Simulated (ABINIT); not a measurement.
## Run report: TaZnFeN, hubbard response calculation (part 1 of 4)

TaZnFeN (R3m, 4 atoms in the cell), computed with Kohn-Sham DFT of a periodic cell, PBE, DFT+U, unnamed-code PAW PBE default generated set, frozen core, spin-polarised (ABINIT 10.8.3).

The structure was made by swapping elements on the sites of another compound; it need not be a known phase.

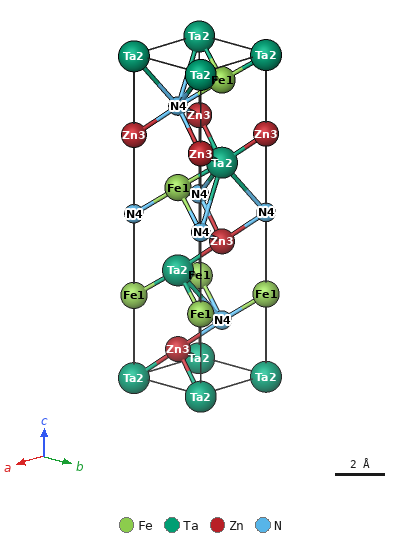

The structure as given in the input (ball-and-stick view of the cell 3 times as large as that of the calculation, set on its symmetry axes, seen at an oblique angle; atoms are numbered from 1 in the order of the input). An atom can appear more than once, as a periodic image.

## Input file
```
ndtset 2

pp_dirpath "./"
pseudos "Fe.GGA_PBE-dft.xml, Ta.GGA_PBE-dft.xml, Zn.GGA_PBE-dft.xml, N.GGA_PBE-dft.xml"

structure "poscar:POSCAR"
natom 4

ecut 14.0
pawecutdg 28.0
pawxcdev 0
pawovlp -1

kptopt 2
ngkpt 5 5 5
nshiftk 1
shiftk 0.0 0.0 0.0

ixc 11

nband 29
occopt 3
tsmear 0.00183747

nsppol 2
spinat
     0.0000000000     0.0000000000     3.0000000000
     0.0000000000     0.0000000000     0.0000000000
     0.0000000000     0.0000000000     0.0000000000
     0.0000000000     0.0000000000     0.0000000000
nsym 1

usepawu 1
lpawu 2 -1 -1 -1
upawu 2.0 0.0 0.0 0.0 eV
jpawu 0.0 0.0 0.0 0.0 eV
dmatpuopt 3

nstep 120
tolvrs 1.0e-9

prteig 0
prtebands 0
prtden 0
prtwf 0

irdwfk 1
macro_uj 1
pawujat 1
pawujv1 -0.1 eV
pawujv2 0.1 eV
```

## File POSCAR
```
TaZnFeN
1.0
    1.5787037000      0.9114650100      5.1401418500
   -1.5787037000      0.9114650100      5.1401418500
    0.0000000000     -1.8229300100      5.1401418500
Fe Ta Zn N
1 1 1 1
Direct
    0.7486990100      0.7486990100      0.7486990100  Fe
    0.0058780000      0.0058780000      0.0058780000  Ta
    0.2504060000      0.2504060000      0.2504060000  Zn
    0.4950169900      0.4950169900      0.4950169900  N
```

## File gs.abi
```
pp_dirpath "./"
pseudos "Fe.GGA_PBE-dft.xml, Ta.GGA_PBE-dft.xml, Zn.GGA_PBE-dft.xml, N.GGA_PBE-dft.xml"

structure "poscar:POSCAR"
natom 4

ecut 14.0
pawecutdg 28.0
pawxcdev 0
pawovlp -1

kptopt 2
ngkpt 5 5 5
nshiftk 1
shiftk 0.0 0.0 0.0

ixc 11

nband 29
occopt 3
tsmear 0.00183747

nsppol 2
spinat
     0.0000000000     0.0000000000     3.0000000000
     0.0000000000     0.0000000000     0.0000000000
     0.0000000000     0.0000000000     0.0000000000
     0.0000000000     0.0000000000     0.0000000000
nsym 1

usepawu 1
lpawu 2 -1 -1 -1
upawu 2.0 0.0 0.0 0.0 eV
jpawu 0.0 0.0 0.0 0.0 eV
dmatpuopt 3

nstep 120
tolvrs 1.0e-9

prteig 0
prtebands 0
prtden 0
```

Hardware: 1 thread of AMD EPYC (Zen 5), 32 GiB of memory available, shared host.

Launch command:
```bash
abinit gs.abi > log 2>&1
ln -s gso_WFK runi_DS1_WFK
ln -s gso_WFK runi_DS2_WFK
abinit run.abi > log 2>&1
lruj runo_DS1_LRUJ.nc runo_DS2_LRUJ.nc > lruj.log 2>&1
```

## Log
```
.Version 10.8.3 of ABINIT
 DATASET    1 : space group P1 (#  1); Bravais aP (primitive triclinic)
================================================================================
 Values of the parameters that define the memory need for DATASET  1.
     intxc =       0    ionmov =       0      iscf =      17    lmnmax =      31
     lnmax =       9     mgfft =      36  mpssoang =       4    mqgrid =    3001
     natom =       4  nloc_mem =       2    nspden =       2   nspinor =       1
    nsppol =       2      nsym =       1    n1xccc =       1    ntypat =       4
    occopt =       3   xclevel =       2
       mpw =         763          nfft =       46656          nkpt =          63
 PAW method is used; the additional fine FFT grid is defined by:
   mgfftf=        50    nfftf =    125000
================================================================================
================================================================================

 DATASET    2 : space group P1 (#  1); Bravais aP (primitive triclinic)
================================================================================
 Values of the parameters that define the memory need for DATASET  2.
     intxc =       0    ionmov =       0      iscf =      17    lmnmax =      31
     lnmax =       9     mgfft =      36  mpssoang =       4    mqgrid =    3001
     natom =       4  nloc_mem =       2    nspden =       2   nspinor =       1
    nsppol =       2      nsym =       1    n1xccc =       1    ntypat =       4
    occopt =       3   xclevel =       2
       mpw =         763          nfft =       46656          nkpt =          63
 PAW method is used; the additional fine FFT grid is defined by:
   mgfftf=        50    nfftf =    125000
================================================================================
================================================================================

--------------------------------------------------------------------------------
------------- Echo of variables that govern the present computation ------------
--------------------------------------------------------------------------------
 -outvars: echo values of preprocessed input variables --------
            acell      1.0000000000E+00  1.0000000000E+00  1.0000000000E+00 Bohr
              amu      5.58470000E+01  1.80947900E+02  6.53900000E+01
                       1.40067400E+01
         atvshift1      -0.00367   -0.00367   -0.00367   -0.00367   -0.00367
                        -0.00367   -0.00367   -0.00367   -0.00367   -0.00367
                         0.00000    0.00000    0.00000    0.00000    0.00000
                         0.00000    0.00000    0.00000    0.00000    0.00000
                         0.00000    0.00000    0.00000    0.00000    0.00000
                         0.00000    0.00000    0.00000    0.00000    0.00000
                         0.00000    0.00000    0.00000    0.00000    0.00000
                         0.00000    0.00000    0.00000    0.00000    0.00000
         atvshift2       0.00367    0.00367    0.00367    0.00367    0.00367
                         0.00367    0.00367    0.00367    0.00367    0.00367
                         0.00000    0.00000    0.00000    0.00000    0.00000
                         0.00000    0.00000    0.00000    0.00000    0.00000
                         0.00000    0.00000    0.00000    0.00000    0.00000
                         0.00000    0.00000    0.00000    0.00000    0.00000
                         0.00000    0.00000    0.00000    0.00000    0.00000
                         0.00000    0.00000    0.00000    0.00000    0.00000
           diemix      4.50000000E-01
        dmatpuopt           3
             ecut      1.40000000E+01 Hartree
           irdwfk           1
                       outvar_i_n : Printing only first  50 k-points.
              ixc          11
           jdtset        1    2
                       outvar_i_n : Printing only first  50 k-points.
           kptopt           2
         kptrlatt        5    0    0      0    5    0      0    0    5
          kptrlen      2.98331763E+01
            lpawu           2      -1      -1      -1
         macro_uj        1
            natom           4
            nband          29
        natvshift        5
           ndtset           2
            ngfft          36      36      36
          ngfftdg          50      50      50
             nkpt          63
           nspden           2
           nsppol           2
            nstep         120
             nsym           1
           ntypat           4
                       prtocc : prtvol=0, do not print more k-points.
                       1.000000  1.000000  1.000000  1.000000  1.000000  1.000000
                       1.000000  1.000000  1.000000  1.000000  1.000000  1.000000
                       1.000000  1.000000  1.000000  1.000000  1.000000  1.000000
                       1.000000  1.000000  1.000000  1.000000  1.000000  0.000000
                       0.000000  0.000000  0.000000  0.000000  0.000000
                       1.000000  1.000000  1.000000  1.000000  1.000000  1.000000
                       1.000000  1.000000  1.000000  1.000000  1.000000  1.000000
                       1.000000  1.000000  1.000000  1.000000  1.000000  1.000000
                       1.000000  1.000000  1.000000  1.000000  1.000000  0.000000
                       0.000000  0.000000  0.000000  0.000000  0.000000
                       1.000000  1.000000  1.000000  1.000000  1.000000  1.000000
                       1.000000  1.000000  1.000000  1.000000  1.000000  1.000000
                       1.000000  1.000000  1.000000  1.000000  1.000000  1.000000
                       1.000000  1.000000  1.000000  1.000000  1.000000  0.000000
                       0.000000  0.000000  0.000000  0.000000  0.000000
                       1.000000  1.000000  1.000000  1.000000  1.000000  1.000000
                       1.000000  1.000000  1.000000  1.000000  1.000000  1.000000
                       1.000000  1.000000  1.000000  1.000000  1.000000  1.000000
                       1.000000  1.000000  1.000000  1.000000  1.000000  0.000000
                       0.000000  0.000000  0.000000  0.000000  0.000000
                       1.000000  1.000000  1.000000  1.000000  1.000000  1.000000
                       1.000000  1.000000  1.000000  1.000000  1.000000  1.000000
                       1.000000  1.000000  1.000000  1.000000  1.000000  1.000000
                       1.000000  1.000000  1.000000  1.000000  1.000000  0.000000
                       0.000000  0.000000  0.000000  0.000000  0.000000
                       1.000000  1.000000  1.000000  1.000000  1.000000  1.000000
                       1.000000  1.000000  1.000000  1.000000  1.000000  1.000000
                       1.000000  1.000000  1.000000  1.000000  1.000000  1.000000
                       1.000000  1.000000  1.000000  1.000000  1.000000  0.000000
                       0.000000  0.000000  0.000000  0.000000  0.000000
                       1.000000  1.000000  1.000000  1.000000  1.000000  1.000000
                       1.000000  1.000000  1.000000  1.000000  1.000000  1.000000
                       1.000000  1.000000  1.000000  1.000000  1.000000  1.000000
                       1.000000  1.000000  1.000000  1.000000  1.000000  0.000000
                       0.000000  0.000000  0.000000  0.000000  0.000000
                       1.000000  1.000000  1.000000  1.000000  1.000000  1.000000
                       1.000000  1.000000  1.000000  1.000000  1.000000  1.000000
                       1.000000  1.000000  1.000000  1.000000  1.000000  1.000000
                       1.000000  1.000000  1.000000  1.000000  1.000000  0.000000
                       0.000000  0.000000  0.000000  0.000000  0.000000
                       1.000000  1.000000  1.000000  1.000000  1.000000  1.000000
                       1.000000  1.000000  1.000000  1.000000  1.000000  1.000000
                       1.000000  1.000000  1.000000  1.000000  1.000000  1.000000
                       1.000000  1.000000  1.000000  1.000000  1.000000  0.000000
                       0.000000  0.000000  0.000000  0.000000  0.000000
                       1.000000  1.000000  1.000000  1.000000  1.000000  1.000000
                       1.000000  1.000000  1.000000  1.000000  1.000000  1.000000
                       1.000000  1.000000  1.000000  1.000000  1.000000  1.000000
                       1.000000  1.000000  1.000000  1.000000  1.000000  0.000000
                       0.000000  0.000000  0.000000  0.000000  0.000000
                       1.000000  1.000000  1.000000  1.000000  1.000000  1.000000
                       1.000000  1.000000  1.000000  1.000000  1.000000  1.000000
                       1.000000  1.000000  1.000000  1.000000  1.000000  1.000000
                       1.000000  1.000000  1.000000  1.000000  1.000000  0.000000
                       0.000000  0.000000  0.000000  0.000000  0.000000
                       1.000000  1.000000  1.000000  1.000000  1.000000  1.000000
                       1.000000  1.000000  1.000000  1.000000  1.000000  1.000000
                       1.000000  1.000000  1.000000  1.000000  1.000000  1.000000
                       1.000000  1.000000  1.000000  1.000000  1.000000  0.000000
                       0.000000  0.000000  0.000000  0.000000  0.000000
                       1.000000  1.000000  1.000000  1.000000  1.000000  1.000000
                       1.000000  1.000000  1.000000  1.000000  1.000000  1.000000
                       1.000000  1.000000  1.000000  1.000000  1.000000  1.000000
                       1.000000  1.000000  1.000000  1.000000  1.000000  0.000000
                       0.000000  0.000000  0.000000  0.000000  0.000000
                       1.000000  1.000000  1.000000  1.000000  1.000000  1.000000
                       1.000000  1.000000  1.000000  1.000000  1.000000  1.000000
                       1.000000  1.000000  1.000000  1.000000  1.000000  1.000000
                       1.000000  1.000000  1.000000  1.000000  1.000000  0.000000
                       0.000000  0.000000  0.000000  0.000000  0.000000
                       1.000000  1.000000  1.000000  1.000000  1.000000  1.000000
                       1.000000  1.000000  1.000000  1.000000  1.000000  1.000000
                       1.000000  1.000000  1.000000  1.000000  1.000000  1.000000
                       1.000000  1.000000  1.000000  1.000000  1.000000  0.000000
                       0.000000  0.000000  0.000000  0.000000  0.000000
                       1.000000  1.000000  1.000000  1.000000  1.000000  1.000000
                       1.000000  1.000000  1.000000  1.000000  1.000000  1.000000
                       1.000000  1.000000  1.000000  1.000000  1.000000  1.000000
                       1.000000  1.000000  1.000000  1.000000  1.000000  0.000000
                       0.000000  0.000000  0.000000  0.000000  0.000000
                       1.000000  1.000000  1.000000  1.000000  1.000000  1.000000
                       1.000000  1.000000  1.000000  1.000000  1.000000  1.000000
                       1.000000  1.000000  1.000000  1.000000  1.000000  1.000000
                       1.000000  1.000000  1.000000  1.000000  1.000000  0.000000
                       0.000000  0.000000  0.000000  0.000000  0.000000
                       1.000000  1.000000  1.000000  1.000000  1.000000  1.000000
                       1.000000  1.000000  1.000000  1.000000  1.000000  1.000000
                       1.000000  1.000000  1.000000  1.000000  1.000000  1.000000
                       1.000000  1.000000  1.000000  1.000000  1.000000  0.000000
                       0.000000  0.000000  0.000000  0.000000  0.000000
                       1.000000  1.000000  1.000000  1.000000  1.000000  1.000000
                       1.000000  1.000000  1.000000  1.000000  1.000000  1.000000
                       1.000000  1.000000  1.000000  1.000000  1.000000  1.000000
                       1.000000  1.000000  1.000000  1.000000  1.000000  0.000000
                       0.000000  0.000000  0.000000  0.000000  0.000000
                       1.000000  1.000000  1.000000  1.000000  1.000000  1.000000
                       1.000000  1.000000  1.000000  1.000000  1.000000  1.000000
                       1.000000  1.000000  1.000000  1.000000  1.000000  1.000000
                       1.000000  1.000000  1.000000  1.000000  1.000000  0.000000
                       0.000000  0.000000  0.000000  0.000000  0.000000
                       1.000000  1.000000  1.000000  1.000000  1.000000  1.000000
                       1.000000  1.000000  1.000000  1.000000  1.000000  1.000000
                       1.000000  1.000000  1.000000  1.000000  1.000000  1.000000
                       1.000000  1.000000  1.000000  1.000000  1.000000  0.000000
                       0.000000  0.000000  0.000000  0.000000  0.000000
                       1.000000  1.000000  1.000000  1.000000  1.000000  1.000000
                       1.000000  1.000000  1.000000  1.000000  1.000000  1.000000
                       1.000000  1.000000  1.000000  1.000000  1.000000  1.000000
                       1.000000  1.000000  1.000000  1.000000  1.000000  0.000000
                       0.000000  0.000000  0.000000  0.000000  0.000000
                       1.000000  1.000000  1.000000  1.000000  1.000000  1.000000
                       1.000000  1.000000  1.000000  1.000000  1.000000  1.000000
                       1.000000  1.000000  1.000000  1.000000  1.000000  1.000000
                       1.000000  1.000000  1.000000  1.000000  1.000000  0.000000
                       0.000000  0.000000  0.000000  0.000000  0.000000
                       1.000000  1.000000  1.000000  1.000000  1.000000  1.000000
```

The ABINIT run behind this (4 atoms in its input) took 22 min on one thread of AMD EPYC 9R45 (Zen 5). The machine was shared with other jobs.
